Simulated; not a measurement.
# A failed many-body run on SiO2 (P6_422)

What is wrong with this input for SiO2 (P6_422)?

Calculated with an electronic-structure code; G0W0 on LDA, plane waves, PAW; PAW set soft_1.

## (1) Set-up

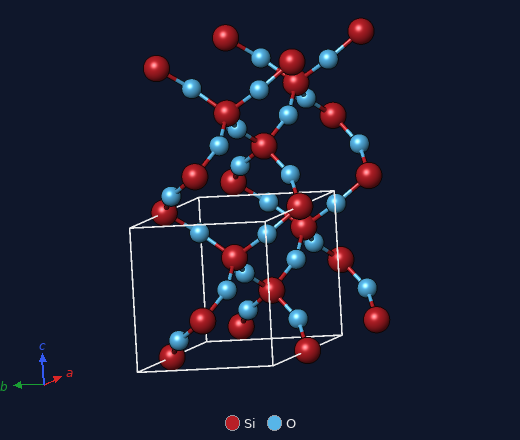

The starting structure, seen from a free direction (silicon red, oxygen blue). 2×1×2 cells are drawn. Some periodic images of atoms are drawn too.

The cell and positions are those that the Materials Project relaxed with its own functionals (PBE, PBE+U or r2SCAN), kept fixed.

## (2) First try

input.yaml reads:

```yaml
crystal:
  lattice:
    - [5.0605222284, 0.0, 0.0]
    - [-2.5302611142, 4.3825408062, 0.0]
    - [0.0, 0.0, 5.54135331]
  atoms:
    - { symbol: Si, position: [0.0, 0.5, 0.33333333] }
    - { symbol: Si, position: [0.5, 0.5, 0.66666667] }
    - { symbol: Si, position: [0.5, 0.0, 0.0] }
    - { symbol: O, position: [0.58278926, 0.79139463, 0.83333333] }
    - { symbol: O, position: [0.79139463, 0.58278926, 0.5] }
    - { symbol: O, position: [0.79139463, 0.20860537, 0.16666667] }
    - { symbol: O, position: [0.41721074, 0.20860537, 0.83333333] }
    - { symbol: O, position: [0.20860537, 0.41721074, 0.5] }
    - { symbol: O, position: [0.20860537, 0.79139463, 0.16666667] }
kpoints:
  mp_grid: { grid: [1, 1, 1] }
hamiltonian:
  xc: lda
  pseudopotentials: { kind: paw, paw: { folder: soft_1 }, xc_functional: pbe }
scf:
  occupations: { method: fixed }
gw:
  n_empty_bands: 129
  ecut_chi: 60
  qp_bands: [v3, c3]
  qp_kpoints: band_edges
  screening: { model: contour_deformation }
```

Run with:

```
$ dft run input.yaml --threads 2 --pin off --max-ram 92160MiB --backend cuda --events-out ev --progress --plain --runs-dir out --devices 1 --max-vram 13GiB
```

Numbers of over 12 decimals in the logs are rounded to 6 here.

The log of the run:

```text
GPUs: using 1 of 1 available (devices: 1).
Engine: dft, x86_64-unknown-linux-gnu
Pseudopotentials: kind: paw
Pseudopotential: Si, paw, valence charge 4, recommended cutoff 420 eV (normal), soft_1/Si.paw
Pseudopotential: O, paw, valence charge 6, recommended cutoff 420 eV (normal), soft_1/O.paw
Functional definition: SPW92
  exchange = slater_x
  correlation = pw_c
device memory: the entry about to start is reckoned to put 0.7 GiB on a device that reports 40.1 GiB free (of which the cap on the GPU budget leaves the run 13.0 GiB)
GPU FFT provider: cuFFT
GPU libraries: cuBLAS 13.8.2, cuFFT 12.4.0, cuSOLVER 12.3.4
Crystal: 9 atoms, lattice volume = 122.896 Å³
Basis set: ecut = 420 eV, 2449 PW (Γ)
Bands: 33, of which v1, the nominal top of the filled ones, is band 24 counted from 1 (23 counted from 0)
Symmetry: 12 space group operations
Space group: P6422 (ITA 181), of the structure as read, at distance tolerance 5.0e-5 Å
k-points: 1
Non-local potential: Si, projectors of the file, l = 0: 2, l = 1: 2, l = 2: 1
Non-local potential: O, projectors of the file, l = 0: 2, l = 1: 2, l = 2: 1
PAW form: soft (Blöchl's): semilocal exchange-correlation on the pseudo side does not see the compensation charge
PAW frozen core: Si, regenerated for the run's functional, and the local potential with it (the file was generated under x = pbe(κ = 0.804, μ = 0.219515), c = pbe(β = 0.066725))
PAW frozen core: O, regenerated for the run's functional, and the local potential with it (the file was generated under x = pbe(κ = 0.804, μ = 0.219515), c = pbe(β = 0.066725))
PAW one-centre angular grid: Si, 110 points (default); XC on 64 Gauss nodes
PAW one-centre angular grid: O, 110 points (default); XC on 64 Gauss nodes
Initial density: superposition of atomic densities (chi_scale 0.1, normalization cell, long waves kept (reshape's long-wave potential 0.02 eV rms))
Initial wavefunctions: pseudopotential atomic-orbital guess
GPU buffer pool allocated for 51840 grid points (all kernels)
GPU transforms: local potential and band sums: pruned to the plane-wave sphere, on 36×36×40
Functional: x = slater, c = lda
SCF iter   1: F=—  HF=-5172.376887 eV  |F-HF|=—  |Δ(HF+E_count)|=         —  Δρ=1.25e-1  dr2=1.74e1  ethr=3.10e-3  ⟨swp⟩=5.0  Hψ=154  notcnv=0  defer=4
preconditioner: auto → Resta (q_TF=auto, 2.333 Å⁻¹)  ε∞=2.7  [insulator: Δε(μ)=7.283 eV  Ē_g=17.854 eV  n_scr=22 (ndim 8)  ℏωp=23.2 eV  f_vac=0.010  ε∞_Penn≈2.7]
SCF iter   2: F=—  HF=-5167.379719 eV  |F-HF|=—  |Δ(HF+E_count)|=    5.00e0  Δρ=4.28e-2  dr2=9.05e-1  ethr=3.10e-3  ⟨swp⟩=4.0  Hψ=91  notcnv=0  defer=4
SCF iter   3: F=—  HF=-5167.180400 eV  |F-HF|=—  |Δ(HF+E_count)|=   1.99e-1  Δρ=2.03e-2  dr2=2.89e-1  ethr=1.88e-3  ⟨swp⟩=2.0  Hψ=32  notcnv=0  defer=6
SCF iter   4: F=—  HF=-5167.115703 eV  |F-HF|=—  |Δ(HF+E_count)|=   6.47e-2  Δρ=1.54e-3  dr2=2.45e-3  ethr=6.02e-4  ⟨swp⟩=3.0  Hψ=56  notcnv=0  defer=6
SCF iter   5: F=—  HF=-5167.117138 eV  |F-HF|=—  |Δ(HF+E_count)|=   1.43e-3  Δρ=3.08e-4  dr2=1.48e-4  ethr=5.10e-6  ⟨swp⟩=2.0  Hψ=72  notcnv=0  defer=5
SCF iter   6: F=—  HF=-5167.117144 eV  |F-HF|=—  |Δ(HF+E_count)|=   6.80e-6  Δρ=7.53e-5  dr2=7.31e-6  ethr=3.08e-7  ⟨swp⟩=2.0  Hψ=44  notcnv=0  defer=3
SCF iter   7: F=—  HF=-5167.117148 eV  |F-HF|=—  |Δ(HF+E_count)|=   3.80e-6  Δρ=1.18e-5  dr2=1.50e-7  ethr=1.52e-8  ⟨swp⟩=2.0  Hψ=51  notcnv=0  defer=3
SCF iter   8: F=-5167.117148 eV  HF=-5167.117148 eV  |F-HF|=3.26e-9  |Δ(HF+E_count)|=   1.42e-7  Δρ=1.92e-6  dr2=3.98e-9  ethr=2.08e-10  ⟨swp⟩=15.0  Hψ=187  notcnv=0
SCF 1 converged in 8 iterations: F = -5167.117148 eV  dr2 = 3.98e-9
[...]
device memory: the entry about to start is reckoned to put 0.9 GiB on a device that reports 40.1 GiB free (of which the cap on the GPU budget leaves the run 13.0 GiB)
NSCF: frozen V_eff on 1 k-points
[...]
device memory: the entry about to start is reckoned to put 1.3 GiB on a device that reports 39.2 GiB free (of which the cap on the GPU budget leaves the run 13.0 GiB)
NSCF: frozen V_eff on 1 k-points
G₀W₀ screening: q 1/1
G₀W₀ self-energy: k 1/1
device memory: the entry about to start is reckoned to put 0.5 GiB on a device that reports 39.0 GiB free (of which the cap on the GPU budget leaves the run 13.0 GiB)
NSCF: frozen V_eff on 1 k-points
device memory: the entry about to start is reckoned to put 0.5 GiB on a device that reports 39.4 GiB free (of which the cap on the GPU budget leaves the run 13.0 GiB)
NSCF: frozen V_eff on 1 k-points
device memory: the entry about to start is reckoned to put 0.5 GiB on a device that reports 39.0 GiB free (of which the cap on the GPU budget leaves the run 13.0 GiB)
NSCF: frozen V_eff on 1 k-points
device memory: the entry about to start is reckoned to put 0.5 GiB on a device that reports 39.1 GiB free (of which the cap on the GPU budget leaves the run 13.0 GiB)
NSCF: frozen V_eff on 1 k-points
device memory: the entry about to start is reckoned to put 0.5 GiB on a device that reports 39.2 GiB free (of which the cap on the GPU budget leaves the run 13.0 GiB)
NSCF: frozen V_eff on 1 k-points
SCF converged after 8 iterations
Free energy (F): -5167.117148 eV
Harris-Foulkes:  -5167.117148 eV  (|F-HF|=3.26e-9)
Internal energy: -5167.117148 eV  (E = F + TS)
E sigma→0 (E₀):  -5167.117148 eV
Fermi energy:    1.349463 eV
--- Per-component energies (eV) ---
  E_band       = -255.624577
  E_kinetic    = 1161.169019
  E_local      = -3161.615228  (includes V_loc(G=0)·N_el)
  E_nonlocal   = 397.047778
  E_hartree    = 1160.437972
  E_xc         = -591.135055
  E_vxc        = -688.594748  (∫ρ·V_xc dr)
  E_paw        = -2375.094336  (= ΣΔE_a)
  E_vpaw       = -284.513579  (= ΣTr[D̂ρ^β])
  E_aug_tail   = 0.005170  (compensation charges beyond the density's cutoff)
  E_ewald      = -1758.766989
  E_core_change = 0.834521  (= ΣΔE_core)
  E_smearing   = -0.000000  (= −TS)
  E_closure    = 0.000000  (closes the sum)
  Σ components = -5167.117148   (vs F -5167.117148, Δ=0.00e0)
--- Band table (eV) ---
  k-point 0: bands = [... 20 lower, 0.5424, 1.0593, 1.0593, 1.3495, 6.9591, 10.2069, 10.2069, 10.4590, ... 5 higher]
--- G₀W₀: contour deformation, 5 samples at zero and on the imaginary axis and 1 off it, 1 q-point, 129 empty bands' worth ---
  eigenvalues of the whole cell's RPA ε∞ on this k-mesh (on a slab, of 1 + 4πα/V) = 2.6013, 2.7414, 2.7414; static W/v taken at q = 0 is 0.370007
  gw.qp_kpoints: band_edges: 1 of 1 stored k-point solved, in 1 pass; an edge of the gap read off the rows below is read off those points alone
    ik  band        ε_KS         Σx   Σc(E_QP)       V_xc       Z   E_QP_lin       E_QP  E_QP is
     0    22      1.0593   -26.3822     4.9520   -20.1674  0.7895    -0.2227    -0.2035  root
     0    23      1.0593   -26.3822     4.9520   -20.1674  0.7895    -0.2227    -0.2035  root
     0    24      1.3495   -27.2147     5.0494   -20.9309  0.7883     0.0969     0.1151  root
     0    25      6.9591    -6.2020    -4.0066   -11.5064  0.8377     8.2741     8.2568  root
     0    26     10.2069    -6.5604    -4.1760   -12.5760  0.8265    12.0877    12.0465  root
     0    27     10.2069    -6.5604    -4.1760   -12.5760  0.8265    12.0877    12.0465  root
```

It took 4.7 s on 1 × NVIDIA H100 80GB HBM3 (shared by 6 runs) with 2 threads of AMD EPYC 7R13 (Zen 3), shared host; peak memory 1 GiB.

**What went wrong?**

The run ended normally, though the input holds a fault or crude settings.

The fault: one k-point. One point can't sample the density or the screening of a small cell, and the band edges may lie elsewhere in the zone.

It printed a gap of 8.14 eV, which is an artefact of the settings.

## (3) A better input

Now the one-shot GW correction: screening in the RPA, then the self-energy of the levels asked for. This step takes PAW set soft_1 files.

Changes to input.yaml since step 2:

```diff
@@ -16,3 +16,3 @@
 kpoints:
-  mp_grid: { grid: [1, 1, 1] }
+  mp_grid: { grid: [6, 6, 2] }
 hamiltonian:
@@ -23,4 +23,4 @@
 gw:
-  n_empty_bands: 129
-  ecut_chi: 60
+  n_empty_bands: 98
+  ecut_chi: 50
   qp_bands: [v3, c3]
```

The log of the run:

```text
GPUs: using 1 of 1 available (devices: 1).
[...]
GPU FFT provider: cuFFT
GPU libraries: cuBLAS 13.8.2, cuFFT 12.4.0, cuSOLVER 12.3.4
Crystal: 9 atoms, lattice volume = 122.896 Å³
Basis set: ecut = 420 eV, 2449 PW (Γ)
Bands: 33, of which v1, the nominal top of the filled ones, is band 24 counted from 1 (23 counted from 0)
[... 1 set-up line as in the run before ...]
[...]
k-points: 14 of 72
[...]
GPU buffer pool allocated for 51840 grid points (all kernels)
[...]
SCF iter   1: F=—  HF=-5173.072010 eV  |F-HF|=—  |Δ(HF+E_count)|=         —  Δρ=1.23e-1  dr2=1.67e1  ethr=3.10e-3  ⟨swp⟩=5.0  Hψ=2001  notcnv=0  defer=75
[...]
SCF iter   7: F=-5168.068370 eV  HF=-5168.068370 eV  |F-HF|=4.06e-8  |Δ(HF+E_count)|=   1.99e-6  Δρ=7.69e-6  dr2=5.81e-8  ethr=2.08e-10  ⟨swp⟩=13.1  Hψ=2981  notcnv=0
SCF 1 converged in 7 iterations: F = -5168.068370 eV  dr2 = 5.81e-8
[...]
0    22      1.0192   -25.9228     4.3717   -20.1869  0.8150    -0.3615    -0.3450  root
     0    23      1.0192   -25.9228     4.3717   -20.1869  0.8150    -0.3615    -0.3450  root
     0    24      1.3022   -26.6512     4.4243   -20.9312  0.8154    -0.0079     0.0065  root
     0    25      6.9493    -6.7492    -3.2128   -11.4974  0.8747     8.4977     8.4847  root
     0    26     10.2068    -6.9438    -3.4393   -12.5611  0.8608    12.4175    12.3848  root
     0    27     10.2068    -6.9438    -3.4393   -12.5611  0.8608    12.4175    12.3848  root
     1    22      1.2047   -26.7196     4.4729   -20.9085  0.8141    -0.1491    -0.1334  root
     1    23      1.4920   -26.8349     4.4445   -21.1034  0.8155     0.1910     0.2051  root
[...]
12    24      1.4339   -26.8086     4.4506   -21.0670  0.8154     0.1287     0.1429  root
    12    25      9.7330    -7.2554    -3.3132   -12.5310  0.8618    11.7219    11.6955  root
    12    26      9.7330    -7.2554    -3.3132   -12.5310  0.8618    11.7219    11.6955  root
    12    27     10.3133    -8.0979    -3.3526   -13.5678  0.8571    12.4627    12.4306  root
[key lines of the parts left out:]
SCF converged after 7 iterations
Free energy (F): -5168.068370 eV
Fermi energy:    1.494444 eV
```

It took 11 s on 1 × NVIDIA H100 80GB HBM3 (shared by 6 runs) with 2 threads; peak memory 1.1 GiB; 10 s of CPU time.

This step gave:

- bands summed: 122
- RPA ε∞ on this mesh (eigenvalues): 2.314, 2.314, 2.334
- plane waves in the screening matrix: 85
- q-points in the mesh: 72
- G0W0 gap on the mesh: 8.270 eV
- k of the valence top: 0, -0.5, 0
- k of the conduction bottom: 0, 0, 0
- starting gap on the mesh: 5.455 eV
- Z at the valence top: 0.8155
- Z at the conduction bottom: 0.8747
- least direct G0W0 gap on the computed points: 8.478 eV

The gap on the mesh goes from 5.45 eV to 8.27 eV, a correction of +2.81 eV. Between the two edge states, bare exchange in place of the xc potential would open the gap by 10.48 eV, and correlation takes back 7.66 eV.

## (4) Summary of results

```yaml
first_try: converged after 4.7 s
better_run: G0W0 gap on the mesh 8.27 eV (6×6×2 mesh, 98 empty bands, screening to 50 eV, PAW set soft_1 files)
```

What this shows: The second run differs in: mesh, empty bands and screening cutoff (eV). Bands and cutoff are finite, so the gap is not at the basis limit. The miss can reach some tenths of an eV and take either sign; the mesh is an error of its own. The 6×6×2 mesh is coarse for this cell (its supercell is 11 Å along the shortest edge). The RPA ε∞ on it, from the LDA start, is 2.31 and 2.33; such meshes misread the long-range screening, most where the gap is narrow.

[Paths, hosts, dates, memory and timing lines, banners, echoed tables and standing remarks are left out of the program output.]

[Logs are printed without paths, hosts, clocks, repeated set-up lines and the standing remarks that a program may print on its own settings, such as how far it seeks lower states.]

[Runs of the session that timed out or met a known fault of the program may be left out.]

[Cells called generated may have been cut or substituted from an entry of the Crystallography Open Database or the Materials Project.]

[Hosts, paths, dates, database ids (printed as entryN), source tags and the programs' standing remarks are cut or masked in the printed files.]
